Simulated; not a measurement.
Run report: NiH2C2N4, field-gradient calculation (part 1 of 2)

System: NiH2C2N4 (Pnnm, 18 atoms in the cell).
Method: DFT, PBE, plane-wave PAW, default files, scalar-relativistic, spin-polarised.

Its volume is 1.03 times that of the source entry. It belongs to a series of runs on one base structure; here: volume scaled by 1.03. Figures and captions count atoms from 1; the log counts them from 0 in places.

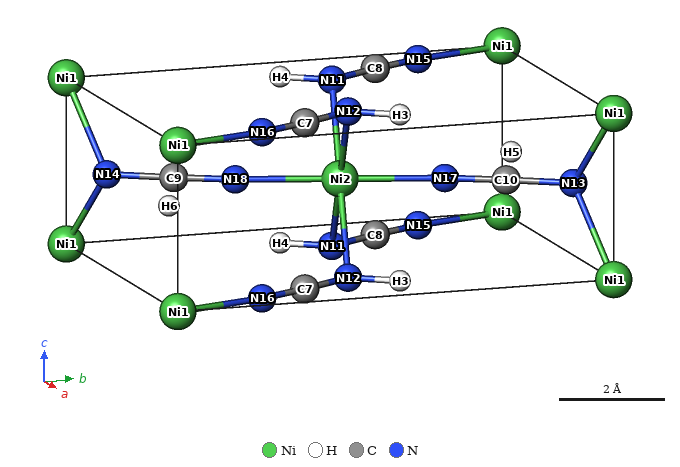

**Figure 1.** The structure as given in the input (ball-and-stick view of the cell of the calculation, seen slightly off an axis; atoms are numbered from 1 in the order of the input). Near neighbours in the crystal (not all of them lie inside the picture): Ni has 6 N at 2.01 to 2.19 Å; H has 1 N at 1.03 Å; C has 2 N at 1.19 to 1.32 Å; N has 1 C at 1.32 Å, 1 H at 1.03 Å and 2 Ni at 2.19 Å; N has 1 C at 1.19 Å and 1 Ni at 2.01 Å.

### The input
```yaml
crystal:
  lattice:
    - [6.5209348511, 0.0, 0.0]
    - [0.0, 8.8548175274, 0.0]
    - [0.0, 0.0, 3.261982278]
  atoms:
    - { symbol: Ni, position: [0.0, 0.0, 0.0], spin: 2.0 }
    - { symbol: Ni, position: [0.5, 0.5, 0.5], spin: 2.0 }
    - { symbol: H, position: [0.808678965, 0.5583914952, 0.0] }
    - { symbol: H, position: [0.191321035, 0.4416085048, 0.0] }
    - { symbol: H, position: [0.308678965, 0.9416085048, 0.5] }
    - { symbol: H, position: [0.691321035, 0.0583914952, 0.5] }
    - { symbol: C, position: [0.823911281, 0.336210935, 0.0] }
    - { symbol: C, position: [0.176088719, 0.663789065, 0.0] }
    - { symbol: C, position: [0.323911281, 0.163789065, 0.5] }
    - { symbol: C, position: [0.676088719, 0.836210935, 0.5] }
    - { symbol: "N", position: [0.2825424356, 0.5372251105, 0.0] }
    - { symbol: "N", position: [0.7174575644, 0.4627748895, 0.0] }
    - { symbol: "N", position: [0.7825424356, 0.9627748895, 0.5] }
    - { symbol: "N", position: [0.2174575644, 0.0372251105, 0.5] }
    - { symbol: "N", position: [0.0926836055, 0.7831482735, 0.0] }
    - { symbol: "N", position: [0.9073163945, 0.2168517265, 0.0] }
    - { symbol: "N", position: [0.5926836055, 0.7168517265, 0.5] }
    - { symbol: "N", position: [0.4073163945, 0.2831482735, 0.5] }
magnetization:
  spin_polarized: true
kpoints:
  mp_grid: { grid: [5, 3, 9] }
scf:
  occupations: { method: fermi_dirac, width: 0.02 }
hamiltonian:
  xc: pbe
  pseudopotentials: { kind: paw }
output:
  forces: true
  stress: true
  populations: true
  efg:
    quadrupole_moments_barn: { Ni: 0.162, H: 0.00285783, "N": 0.02044 }
    contact_densities: true
  write_density: true
  write_potential: true
  elf: true
  volumetric_format: npy
```

Run on 2 threads of Arm Neoverse V2, 24 GiB of memory available, shared host.

Command:
```bash
dft run input.yaml --threads 2 --pin off --max-ram 5120MiB --backend cpu --events-out ev --progress --plain --runs-dir out
```

### What the program printed
```
Engine: dft, aarch64-unknown-linux-gnu
Pseudopotentials: kind: paw
Pseudopotential: Ni, paw, valence charge 18, recommended cutoff 420 eV (normal), Ni.paw
Pseudopotential: H, paw, valence charge 1, recommended cutoff 420 eV (normal), H.paw
Pseudopotential: C, paw, valence charge 4, recommended cutoff 420 eV (normal), C.paw
Pseudopotential: N, paw, valence charge 5, recommended cutoff 420 eV (normal), N.paw
Functional definition: PBE
  parameter kappa = 0.804
  parameter beta = 0.06672455060314922
  exchange = pbe_x(kappa = kappa, mu = beta*pi^2/3)
  correlation = pbe_c(beta = beta)
Crystal: 18 atoms, lattice volume = 188.352 Å³
Basis set: ecut = 420 eV, 3707 PW (Γ), exchange–correlation on 90×120×48 points (8 copies of the dense FFT grid, shifted against one another)
Bands: 68, of which v1, the nominal top of the filled ones, is band 48 counted from 1 (47 counted from 0)
Symmetry: 8 space group operations
Space group: Pnnm (ITA 58), of the structure as read, at distance tolerance 5.7e-5 Å
Magnetic group: BNS 58.393 (UNI 491), of the structure as read, at distance tolerance 5.7e-5 Å
k-points: 30 of 135
Non-local potential: Ni, projectors of the file, l = 0: 3, l = 1: 2, l = 2: 3, l = 3: 1
Non-local potential: H, projectors of the file, l = 0: 2, l = 1: 1
Non-local potential: C, projectors of the file, l = 0: 2, l = 1: 2, l = 2: 1
Non-local potential: N, projectors of the file, l = 0: 2, l = 1: 2, l = 2: 1
PAW form: soft (Blöchl's): semilocal exchange-correlation on the pseudo side does not see the compensation charge
PAW one-centre angular grid: Ni, 590 points (default); XC on 64 Gauss nodes
PAW one-centre angular grid: H, 110 points (default); XC on 64 Gauss nodes
PAW one-centre angular grid: C, 110 points (default); XC on 64 Gauss nodes
PAW one-centre angular grid: N, 110 points (default); XC on 64 Gauss nodes
Initial density: superposition of atomic densities (chi_scale 0.1, normalization cell, long waves kept (reshape's long-wave potential 0.21 eV rms))
Starting moments: Σ|m| = 4 μB on 2 of 18 sites
Initial wavefunctions: pseudopotential atomic-orbital guess
Functional: x = pbe(κ = 0.804, μ = 0.2195149727645171), c = pbe(β = 0.06672455060314922)
SCF iter   1: F=—  HF=-15824.877611 eV  |F-HF|=—  |Δ(HF+E_count)|=         —  Δρ=1.54e-1 (↑6.51e-2 ↓1.54e-1)  dr2=7.42e1  dr2_m=5.35e0  M=2.447 μB ∫|m|=2.455 μB  β_m=0.30  ethr=3.10e-3  ⟨swp⟩=6.1  Hψ=17643  notcnv=0  defer=4
Mixer restart at iter 1: flushing history
preconditioner: auto → Kerker (q_TF=auto, 2.438 Å⁻¹)  [metal: Δε(μ)=0.014 eV  Ē_g=13.921 eV  σ=0.020 eV  W_gap=0.18  n_scr=52 (ndim 8)  ℏωp=24.2 eV  f_vac=0.039  D(μ)=6.49/eV (n_scr^D=52)]
spin=Collinear: Kerker preconditioning applied to the charge; magnetization (m = ρ↑ − ρ↓) channel mixes plain (no charge-response kernel on spin).
SCF iter   2: F=—  HF=-15820.794172 eV  |F-HF|=—  |Δ(HF+E_count)|=    4.08e0  Δρ=4.70e-2 (↑4.29e-2 ↓4.70e-2)  dr2=1.65e1  dr2_m=4.89e-1  M=4.000 μB ∫|m|=4.040 μB  β_m=0.35  ethr=3.10e-3  ⟨swp⟩=3.0  Hψ=9466  notcnv=0  defer=688
preconditioner: auto → Resta (q_TF=auto, 2.438 Å⁻¹)  ε∞=4.1  [insulator: Δε(μ)=0.380 eV  Ē_g=13.675 eV  σ=0.020 eV  W_gap=1.00  n_scr=52 (ndim 8)  ℏωp=24.2 eV  f_vac=0.031  D(μ)=0.00/eV (n_scr^D=0)  ε∞_Penn≈4.1]
spin=Collinear: Resta preconditioning applied to the charge; magnetization (m = ρ↑ − ρ↓) channel mixes plain (no charge-response kernel on spin).
SCF iter   3: F=—  HF=-15817.533658 eV  |F-HF|=—  |Δ(HF+E_count)|=    3.26e0  Δρ=3.05e-2 (↑2.39e-2 ↓3.05e-2)  dr2=6.83e0  dr2_m=1.83e-1  M=4.000 μB ∫|m|=4.082 μB  β_m=0.48  ethr=3.10e-3  ⟨swp⟩=2.1  Hψ=7361  notcnv=0  defer=743
SCF iter   4: F=—  HF=-15815.781203 eV  |F-HF|=—  |Δ(HF+E_count)|=    1.75e0  Δρ=1.19e-2 (↑8.02e-3 ↓1.19e-2)  dr2=7.75e-1  dr2_m=1.88e-2  M=4.000 μB ∫|m|=4.201 μB  β_m=0.54  ethr=3.10e-3  ⟨swp⟩=2.5  Hψ=6801  notcnv=0  defer=755
SCF iter   5: F=—  HF=-15815.697674 eV  |F-HF|=—  |Δ(HF+E_count)|=   8.35e-2  Δρ=1.13e-2 (↑4.07e-3 ↓1.13e-2)  dr2=2.79e-1  dr2_m=3.29e-2  M=4.000 μB ∫|m|=4.239 μB  β_m=0.71  ethr=8.07e-4  ⟨swp⟩=3.2  Hψ=7440  notcnv=0  defer=833
SCF iter   6: F=—  HF=-15815.800585 eV  |F-HF|=—  |Δ(HF+E_count)|=         —  Δρ=7.50e-3 (↑2.00e-3 ↓7.50e-3)  dr2=1.13e-1  dr2_m=1.99e-2  M=4.000 μB ∫|m|=4.235 μB  β_m=0.71  ethr=2.91e-4  ⟨swp⟩=2.9  Hψ=6459  notcnv=0  defer=833
Mixer restart at iter 6: flushing history
SCF iter   7: F=—  HF=-15815.843864 eV  |F-HF|=—  |Δ(HF+E_count)|=   4.33e-2  Δρ=5.38e-3 (↑5.19e-3 ↓5.38e-3)  dr2=1.22e-1  dr2_m=3.54e-4  M=4.000 μB ∫|m|=4.228 μB  β_m=0.56  ethr=1.18e-4  ⟨swp⟩=2.9  Hψ=7549  notcnv=0  defer=833
SCF iter   8: F=—  HF=-15815.807963 eV  |F-HF|=—  |Δ(HF+E_count)|=   3.59e-2  Δρ=2.48e-3 (↑6.24e-4 ↓2.48e-3)  dr2=1.32e-2  dr2_m=2.25e-3  M=4.000 μB ∫|m|=4.233 μB  β_m=0.60  ethr=1.18e-4  ⟨swp⟩=2.5  Hψ=7961  notcnv=0  defer=860
SCF iter   9: F=—  HF=-15815.810647 eV  |F-HF|=—  |Δ(HF+E_count)|=   2.68e-3  Δρ=3.17e-4 (↑2.95e-4 ↓3.17e-4)  dr2=8.71e-4  dr2_m=5.17e-5  M=4.000 μB ∫|m|=4.231 μB  β_m=0.72  ethr=1.37e-5  ⟨swp⟩=2.1  Hψ=5226  notcnv=0  defer=861
SCF iter  10: F=—  HF=-15815.811930 eV  |F-HF|=—  |Δ(HF+E_count)|=   1.28e-3  Δρ=2.02e-4 (↑1.33e-4 ↓2.02e-4)  dr2=2.41e-4  dr2_m=3.54e-6  M=4.000 μB ∫|m|=4.231 μB  β_m=0.86  ethr=9.07e-7  ⟨swp⟩=2.0  Hψ=5949  notcnv=0  defer=861
SCF iter  11: F=—  HF=-15815.812171 eV  |F-HF|=—  |Δ(HF+E_count)|=   2.41e-4  Δρ=8.99e-5 (↑4.51e-5 ↓8.99e-5)  dr2=2.51e-5  dr2_m=1.16e-6  M=4.000 μB ∫|m|=4.231 μB  β_m=0.88  ethr=2.51e-7  ⟨swp⟩=2.0  Hψ=6292  notcnv=0  defer=861
SCF iter  12: F=—  HF=-15815.812088 eV  |F-HF|=—  |Δ(HF+E_count)|=   8.31e-5  Δρ=4.72e-5 (↑2.61e-5 ↓4.72e-5)  dr2=7.25e-6  dr2_m=2.90e-7  M=4.000 μB ∫|m|=4.231 μB  β_m=0.89  ethr=2.61e-8  ⟨swp⟩=2.0  Hψ=6074  notcnv=0  defer=861
SCF iter  13: F=—  HF=-15815.812088 eV  |F-HF|=—  |Δ(HF+E_count)|=   6.48e-7  Δρ=7.15e-6 (↑2.59e-6 ↓7.15e-6)  dr2=1.19e-7  dr2_m=2.45e-8  M=4.000 μB ∫|m|=4.231 μB  β_m=0.94  ethr=7.55e-9  ⟨swp⟩=2.1  Hψ=5718  notcnv=0  defer=861
SCF iter  14: F=—  HF=-15815.812088 eV  |F-HF|=—  |Δ(HF+E_count)|=   1.76e-7  Δρ=1.27e-6 (↑1.08e-6 ↓1.27e-6)  dr2=1.02e-8  dr2_m=8.40e-11  M=4.000 μB ∫|m|=4.231 μB  β_m=0.97  ethr=1.24e-10  ⟨swp⟩=2.0  Hψ=6073  notcnv=0  defer=861
SCF iter  15: F=-15815.812088 eV  HF=-15815.812088 eV  |F-HF|=3.16e-9  |Δ(HF+E_count)|=   1.31e-8  Δρ=1.33e-6 (↑3.71e-7 ↓1.33e-6)  dr2=4.60e-9  dr2_m=4.59e-10  M=4.000 μB ∫|m|=4.231 μB  ethr=1.07e-11  ⟨swp⟩=15.3  Hψ=32958  notcnv=0
SCF 1 converged in 15 iterations: F = -15815.812088 eV  dr2 = 4.60e-9
  greatest PAW one-centre occupation: 1.002 electrons in one spin orbital (limit 2), on the Ni atom at site 1 (counted from 0), in its partial waves of l = 1
```

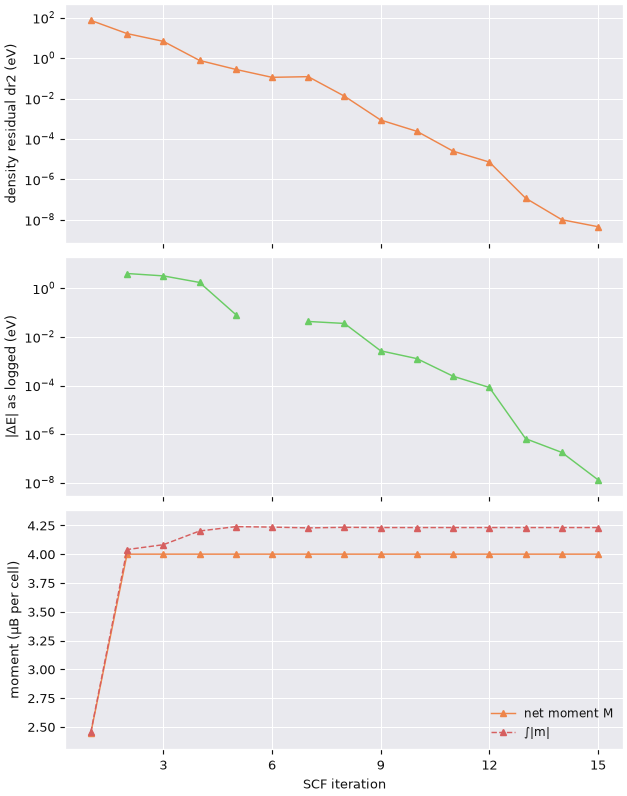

**Figure 2.** Convergence of the self-consistent field: density residual dr2, size of the energy change and magnetic moment against the SCF iteration. The residual falls almost steadily, with no more than small rises. The net moment goes from 2.4 to 4.0 μB per cell.

```
SCF converged after 15 iterations
Magnetization: 4.0000 μB (50.0000 up, 46.0000 down)
Absolute magnetization: 4.2320 μB (∫|ρ↑−ρ↓|, with the PAW one-centre terms)
Spin contamination: 0.0110 ħ² per cell (⟨S²⟩ above its minimum at these occupations)
Per-site moments (μB) at R_I (Å): [(1.4928271614978703, 0.8303841630488749), (1.4928271614978692, 0.8303841630488749), (-0.001585694920156984, 0.4268310986838444), (-0.001585694920156984, 0.42683109868384417), (-0.001585694920156992, 0.4268310986838441), (-0.001585694920156983, 0.4268310986838441), (-0.00043985696054285215, 0.49031152654102456), (-0.0004398569605428307, 0.4903115265410247), (-0.00043985696054276986, 0.4903115265410246), (-0.00043985696054279057, 0.49031152654102483), (0.04519274255088195, 0.42683109868384417), (0.04519274255088202, 0.4268310986838444), (0.045192742550881945, 0.4268310986838441), (0.045192742550881924, 0.4268310986838441), (0.052283107811722074, 0.4903115265410247), (0.052283107811722046, 0.49031152654102456), (0.05228310781172207, 0.49031152654102483), (0.052283107811722, 0.4903115265410246)]
Free energy (F): -15815.812088 eV
Harris-Foulkes:  -15815.812088 eV  (|F-HF|=3.16e-9)
Internal energy: -15815.812088 eV  (E = F + TS)
E sigma→0 (E₀):  -15815.812088 eV
Fermi energy:    4.987943 eV
--- Per-component energies (eV) ---
  E_band       = -1318.073557
  E_kinetic    = 1995.425355
  E_local      = -14872.265148  (includes V_loc(G=0)·N_el)
  E_nonlocal   = 1768.099731
  E_hartree    = 6057.753742
  E_xc         = -858.782719
  E_vxc        = -1086.911402  (∫ρ·V_xc dr)
  E_paw        = -4681.803022  (= ΣΔE_a)
  E_vpaw       = -1237.934077  (= ΣTr[D̂ρ^β])
  E_aug_tail   = -0.003281  (compensation charges beyond the density's cutoff)
  E_ewald      = -5224.236747
  E_smearing   = -0.000000  (= −TS)
  E_closure    = 0.000000  (closes the sum)
  Σ components = -15815.812088   (vs F -15815.812088, Δ=0.00e0)
--- Forces (eV/Å), atoms counted from 1 ---
  atom   1  Ni     0.00000000    -0.00000000     0.00000000
  atom   2  Ni     0.00000000    -0.00000000     0.00000000
  atom   3  H     -0.19087959    -0.34281591     0.00000000
  atom   4  H      0.19087959     0.34281591    -0.00000000
  atom   5  H     -0.19087959     0.34281591     0.00000000
  atom   6  H      0.19087959    -0.34281591    -0.00000000
  atom   7  C      0.21047578    -0.44756377    -0.00000000
  atom   8  C     -0.21047578     0.44756377     0.00000000
  atom   9  C      0.21047578     0.44756377    -0.00000000
  atom  10  C     -0.21047578    -0.44756377     0.00000000
  atom  11  N     -0.36031896     0.23328193     0.00000000
  atom  12  N      0.36031896    -0.23328193    -0.00000000
  atom  13  N     -0.36031896    -0.23328193     0.00000000
  atom  14  N      0.36031896     0.23328193    -0.00000000
  atom  15  N      0.51299272    -0.91575218    -0.00000000
  atom  16  N     -0.51299272     0.91575218     0.00000000
  atom  17  N      0.51299272     0.91575218    -0.00000000
  atom  18  N     -0.51299272    -0.91575218     0.00000000
  max |Σ_I F_I| component: 1.11e-16 eV/Å
--- Stress (GPa, compression-positive) ---
       -2.252508       0.000000       0.000000
        0.000000      -8.225399       0.000000
        0.000000       0.000000       0.720548
  P = ⅓ Tr σ = -3.2525 GPa (-32.525 kbar)
```

Cost: the run behind this (18 atoms in its input) took 59 s of wall time on 2 threads of Arm Neoverse V2. The machine was shared with other jobs. The program was a development build.
